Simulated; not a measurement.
# SiH₂O (singlet): correlated methods under varied settings at a displaced geometry (v1)

What do other methods and options give for SiH₂O (singlet) at this geometry, and how long do they take?

Computed with an electronic-structure code, Gaussian basis. Level: the settings change from run to run.

23 further runs of the same task are left out: 8 for a known fault of the program, 7 that didn't finish, 8 set aside as unsound or not needed.

### 1 The geometry

The geometry is a PBE0/def2-TZVP stationary point (not a proven minimum) with its atoms shifted at random (size 0.040 Å).

4 atoms, charge 0, spin multiplicity 1.

Atoms are counted from 1 here; the program's logs count them from 0.

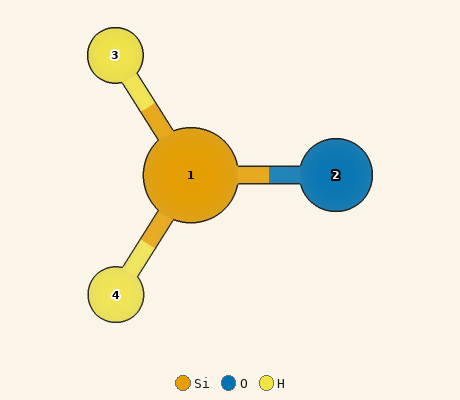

The geometry (silicon amber, oxygen blue, hydrogen yellow); atoms are numbered from 1 in the order of the file.

### 2 CCSD on RHF/cc-pVDZ

Contents of in.yaml:

```yaml
crystal:
  periodic: [false, false, false]
  atoms:
    - {symbol: Si, position_ang: [0.000475, 0.005088, 0.495264]}
    - {symbol: O, position_ang: [-0.000358, -0.011055, -1.031688]}
    - {symbol: H, position_ang: [0.047606, 1.279165, 1.273187]}
    - {symbol: H, position_ang: [-0.055171, -1.245468, 1.302990]}
basis:
  gaussian: {orbitals: cc-pVDZ, fitting: {mean_field: def2-universal-jkfit}}
magnetization: {spin_polarized: false}
correlation: {method: ccsd, electrons: valence}
scf: {lower_state_search: off}
```

On the command line:

```console
$ dft run in.yaml --threads 1 --pin off --events-out ev --progress --plain --max-ram 2393MiB
```

The log of the run:

```text
Functional definition: HF
  name "HF"
  cite "Fock, Z. Phys. 61, 126 (1930) doi:10.1007/BF01340294"
  parent pbe
  exchange = exact_x
  correlation = 0
these checks for a lower state are left out or cut short: stability, starts, cluster_reference, orbital_swaps, neighbouring_geometries, increment
241 factors; integrals over basis functions are off by at most 3.5e-1 eV
mean field evaluation 1: about -9925.7225 eV, gradient 4.5e1 eV
mean field evaluation 2: about -9926.0332 eV, gradient 4.6e1 eV
mean field evaluation 4: about -9930.1186 eV, gradient 5.4e-1 eV
mean field -9930.12169062 eV, -364.9252412522 hartree, gradient 2.0e-6 eV, S^2 0.000000; 0 other end points of the search recorded, 0 dependent functions left out
6 core orbitals not correlated: weight in the atoms' cores, before any rotation towards them, 1.000 or more for the frozen orbitals, at most 0.000 for the correlated occupied ones
reference -9930.12169062 eV, -364.9252412522 hartree; 6, 6 occupied and 30, 30 virtual orbitals, 241 factors
second order -7.92214655 eV of doubles, -0.00000000 eV of singles
cycle   1  -7.86280941 eV  change    5.9e-2 eV  update   1.2e-1
cycle   2  -8.19501577 eV  change   -3.3e-1 eV  update   4.3e-2
cycle   3  -8.32085894 eV  change   -1.3e-1 eV  update   2.5e-2
cycle   4  -8.30878710 eV  change    1.2e-2 eV  update   6.8e-3
cycle   5  -8.30873657 eV  change    5.1e-5 eV  update   2.8e-3
cycle   6  -8.30979207 eV  change   -1.1e-3 eV  update   9.5e-4
cycle   7  -8.30946991 eV  change    3.2e-4 eV  update   3.8e-4
cycle   8  -8.30946374 eV  change    6.2e-6 eV  update   1.1e-4
cycle   9  -8.30948265 eV  change   -1.9e-5 eV  update   3.3e-5
cycle  10  -8.30947073 eV  change    1.2e-5 eV  update   1.1e-5
Total energy: -9938.43116135 eV, -365.2306086691 hartree
Checks for a lower state left out: stability, starts, cluster_reference, orbital_swaps, neighbouring_geometries, increment
```

Wall time 0.24 s (1 thread of Intel Xeon Platinum 8259CL at 2.50GHz, shared host).

From the report: correlation -8.3095 eV; T1 0.026; largest double amplitude 0.09.

### 3 HF/def2-SVP

Contents of in.yaml:

```yaml
crystal:
  periodic: [false, false, false]
  atoms:
    - {symbol: Si, position_ang: [0.000475, 0.005088, 0.495264]}
    - {symbol: O, position_ang: [-0.000358, -0.011055, -1.031688]}
    - {symbol: H, position_ang: [0.047606, 1.279165, 1.273187]}
    - {symbol: H, position_ang: [-0.055171, -1.245468, 1.302990]}
basis:
  gaussian: {orbitals: def2-SVP}
magnetization: {spin_polarized: true, initial_magnetization: 0}
hamiltonian: {xc: hf}
output: {forces: true, orbitals: {seedname: orbitals}}
```

Same command.

The log of the run:

```text
Functional definition: HF
  name "HF"
  cite "Fock, Z. Phys. 61, 126 (1930) doi:10.1007/BF01340294"
  parent pbe
  exchange = exact_x
  correlation = 0
398 factors; integrals over basis functions are off by at most 1.1e-3 eV
mean field evaluation 1: about -9921.5995 eV, gradient 3.2e1 eV
mean field evaluation 2: about -9921.6004 eV, gradient 3.2e1 eV
mean field evaluation 4: about -9925.9714 eV, gradient 1.7e0 eV
mean field evaluation 8: about -9926.0000 eV, gradient 1.4e-3 eV
mean field evaluation 16: about -9925.7689 eV, gradient 1.4e0 eV
mean field evaluation 32: about -9922.1960 eV, gradient 7.1e0 eV
mean field -9926.00002923 eV, -364.7737729896 hartree, gradient 2.7e-5 eV, S^2 0.000000; 0 other end points of the search recorded, 0 dependent functions left out
the calculation of the forces begins
reference -9926.00002923 eV, -364.7737729896 hartree; 12, 12 occupied and 30, 30 virtual orbitals, 398 factors
Total energy: -9926.00002923 eV, -364.7737729896 hartree
Atom 0 at     0.000475     0.005088     0.495264 Å, force    -0.028587     0.056971    -1.462503 eV/Å
Atom 1 at    -0.000358    -0.011055    -1.031688 Å, force     0.010865     0.006784     1.504946 eV/Å
Atom 2 at     0.047606     1.279165     1.273187 Å, force    -0.011463    -0.533394    -0.029604 eV/Å
Atom 3 at    -0.055171    -1.245468     1.302990 Å, force     0.029185     0.469640    -0.012838 eV/Å
Dipole moment:     0.002267     0.007536     0.895997 e Å
```

Wall time 0.57 s (1 thread of Intel Xeon Platinum 8259CL at 2.50GHz, shared host).

From the report: ⟨S²⟩ of the determinant 0.000 (pure singlet: 0.00).

### 4 HF/aug-cc-pVDZ

in.yaml, as its differences from that of step 3:

```diff
@@ -8,5 +8,5 @@
 basis:
-  gaussian: {orbitals: def2-SVP}
-magnetization: {spin_polarized: true, initial_magnetization: 0}
+  gaussian: {orbitals: aug-cc-pVDZ}
+magnetization: {spin_polarized: false}
 hamiltonian: {xc: hf}
-output: {forces: true, orbitals: {seedname: orbitals}}
+output: {orbitals: {seedname: orbitals}}
```

The command is unchanged.

The log of the run:

```text
Functional definition: HF
  name "HF"
  cite "Fock, Z. Phys. 61, 126 (1930) doi:10.1007/BF01340294"
  parent pbe
  exchange = exact_x
  correlation = 0
754 factors; their error is unknown
mean field evaluation 1: about -9925.4468 eV, gradient 4.7e1 eV
mean field evaluation 2: about -9925.4927 eV, gradient 4.9e1 eV
mean field evaluation 4: about -9930.1395 eV, gradient 5.1e-1 eV
mean field evaluation 8: about -9930.4739 eV, gradient 2.6e-1 eV
mean field -9930.47404412 eV, -364.9381900045 hartree, gradient 2.7e-5 eV, S^2 0.000000; 0 other end points of the search recorded, 0 dependent functions left out
reference -9930.47404412 eV, -364.9381900045 hartree; 12, 12 occupied and 56, 56 virtual orbitals, 754 factors
Total energy: -9930.47404412 eV, -364.9381900045 hartree
```

Run time: 0.36 s. Hardware: 1 thread of Intel Xeon Platinum 8259CL at 2.50GHz, shared host.

### 5 CASSCF(10,7)/6-31G

in.yaml, as its differences from that of step 4:

```diff
@@ -8,5 +8,5 @@
 basis:
-  gaussian: {orbitals: aug-cc-pVDZ}
-magnetization: {spin_polarized: false}
-hamiltonian: {xc: hf}
-output: {orbitals: {seedname: orbitals}}
+  gaussian: {orbitals: 6-31G}
+correlation: {active_space: {window: {electrons: 10, orbitals: 7}, states: [{multiplicity: 1, weights: [1, 1, 1, 0.5]}]}}
+scf: {lower_state_search: off}
+output: {forces: true}
```

Launched as before.

The log of the run:

```text
Functional definition: HF
  name "HF"
  cite "Fock, Z. Phys. 61, 126 (1930) doi:10.1007/BF01340294"
  parent pbe
  exchange = exact_x
  correlation = 0
these checks for a lower state are left out or cut short: stability, starts, cluster_reference, orbital_swaps, neighbouring_geometries, increment
517 factors; integrals over basis functions are off by at most 5.6e-8 eV
mean field evaluation 1: about -9922.3494 eV, gradient 4.4e1 eV
mean field evaluation 2: about -9922.3526 eV, gradient 4.4e1 eV
mean field evaluation 4: about -9926.9420 eV, gradient 1.8e0 eV
mean field evaluation 8: about -9926.9698 eV, gradient 3.0e-3 eV
mean field -9926.96978566 eV, -364.8094108810 hartree, gradient 1.4e-6 eV, S^2 0.000000; 0 other end points of the search recorded, 0 dependent functions left out
reference -9926.96978566 eV, -364.8094108810 hartree; 12, 12 occupied and 14, 14 virtual orbitals, 517 factors
state -9928.66184379 eV, -364.8715928704 hartree
state -9925.08359212 eV, -364.7400945472 hartree
state -9922.98994828 eV, -364.6631545553 hartree
state -9921.46013065 eV, -364.6069347942 hartree
the calculation of the forces begins
Total energy: -9924.99012843 eV, -364.7366598200 hartree
Atom 0 at     0.000475     0.005088     0.495264 Å, force     0.040540     0.176645    10.368863 eV/Å
Atom 1 at    -0.000358    -0.011055    -1.031688 Å, force    -0.017809    -0.107826    -9.741340 eV/Å
Atom 2 at     0.047606     1.279165     1.273187 Å, force    -0.014439    -0.113439    -0.328589 eV/Å
Atom 3 at    -0.055171    -1.245468     1.302990 Å, force    -0.008292     0.044620    -0.298933 eV/Å
Dipole moment:    -0.002244     0.003319     0.481733 e Å
Checks for a lower state left out: stability, starts, cluster_reference, orbital_swaps, neighbouring_geometries, increment
```

Wall time 1.9 s (1 thread of Intel Xeon Platinum 8259CL at 2.50GHz, shared host).

From the report: 441 determinants; active occupations (of the averaged states) 2.00, 1.99, 1.82, 1.71, 1.68, 0.75, 0.04.

### 6 BCCD on UHF/cc-pVDZ

Contents of in.yaml:

```yaml
crystal:
  periodic: [false, false, false]
  atoms:
    - {symbol: Si, position_ang: [0.000475, 0.005088, 0.495264]}
    - {symbol: O, position_ang: [-0.000358, -0.011055, -1.031688]}
    - {symbol: H, position_ang: [0.047606, 1.279165, 1.273187]}
    - {symbol: H, position_ang: [-0.055171, -1.245468, 1.302990]}
basis:
  gaussian: {orbitals: cc-pVDZ}
magnetization: {spin_polarized: true, initial_magnetization: 0}
correlation: {method: bccd, electrons: outside_noble_gas}
accuracy: high
```

The command is unchanged.

The log of the run:

```text
Functional definition: HF
  name "HF"
  cite "Fock, Z. Phys. 61, 126 (1930) doi:10.1007/BF01340294"
  parent pbe
  exchange = exact_x
  correlation = 0
868 factors; integrals over basis functions are off by at most 3.9e-9 eV
mean field evaluation 1: about -9925.7054 eV, gradient 3.2e1 eV
mean field evaluation 2: about -9925.7146 eV, gradient 3.2e1 eV
mean field evaluation 4: about -9930.0918 eV, gradient 1.6e0 eV
mean field evaluation 8: about -9930.1225 eV, gradient 1.5e-3 eV
mean field evaluation 16: about -9930.0755 eV, gradient 1.6e0 eV
mean field evaluation 32: about -9927.5694 eV, gradient 2.1e0 eV
mean field evaluation 64: about -9924.8123 eV, gradient 3.7e0 eV
mean field evaluation 96: about -9924.5304 eV, gradient 1.1e1 eV
mean field evaluation 128: about -9923.9157 eV, gradient 1.1e-1 eV
mean field evaluation 160: about -9925.6076 eV, gradient 1.4e-3 eV
mean field -9930.12254553 eV, -364.9252726696 hartree, gradient 8.7e-8 eV, S^2 0.000000; 5 other end points of the search recorded, 0 dependent functions left out
determinant -9930.12254553 eV, -364.9252726696 hartree, with singles and doubles -9938.43260505 eV, -365.2306617240 hartree
determinant -9927.61836337 eV, -364.8332456724 hartree, with singles and doubles -9934.61223104 eV, -365.0902655686 hartree
6 core orbitals not correlated: weight in the atoms' cores, before any rotation towards them, 1.000 or more for the frozen orbitals, at most 0.000 for the correlated occupied ones
reference -9930.12254553 eV, -364.9252726696 hartree; 6, 6 occupied and 30, 30 virtual orbitals, 868 factors
second order -7.92736688 eV of doubles, -0.00000000 eV of singles
cycle   1  -8.25381755 eV  change    5.6e-2 eV  update   2.6e-2
cycle   2  -8.26419564 eV  change   -1.0e-2 eV  update   1.2e-2
cycle   3  -8.27064848 eV  change   -6.5e-3 eV  update   3.1e-3
cycle   4  -8.26745247 eV  change    3.2e-3 eV  update   6.1e-4
cycle   5  -8.26748645 eV  change   -3.4e-5 eV  update   2.7e-4
cycle   6  -8.26760793 eV  change   -1.2e-4 eV  update   6.8e-5
cycle   7  -8.26758970 eV  change    1.8e-5 eV  update   3.0e-5
cycle   8  -8.26757800 eV  change    1.2e-5 eV  update   1.1e-5
cycle   9  -8.26758119 eV  change   -3.2e-6 eV  update   4.3e-6
cycle  10  -8.26758180 eV  change   -6.1e-7 eV  update   1.6e-6
cycle  11  -8.26758129 eV  change    5.2e-7 eV  update   6.1e-7
cycle  12  -8.26758158 eV  change   -2.9e-7 eV  update   2.8e-7
cycle  13  -8.26758156 eV  change    1.9e-8 eV  update   1.2e-7
cycle  14  -8.26758163 eV  change   -7.4e-8 eV  update   5.2e-8
cycle  15  -8.26758054 eV  change    1.1e-6 eV  update   1.2e-7
cycle  16  -8.26758069 eV  change   -1.5e-7 eV  update   5.8e-8
cycle  17  -8.26758063 eV  change    5.8e-8 eV  update   2.0e-8
cycle  18  -8.26758061 eV  change    2.2e-8 eV  update   6.1e-9
cycle  19  -8.26758061 eV  change    1.0e-9 eV  update   1.9e-9
cycle  20  -8.26758061 eV  change  -5.4e-11 eV  update  8.3e-10
Total energy: -9938.39012615 eV, -365.2291006531 hartree
```

Wall time 4.6 s (1 thread of Intel Xeon Platinum 8259CL at 2.50GHz, shared host).

From the report: ⟨S²⟩ of the determinant 0.000 (pure singlet: 0.00); correlation -8.2676 eV; largest double amplitude 0.09.

(Continued in part 2 of 2.)
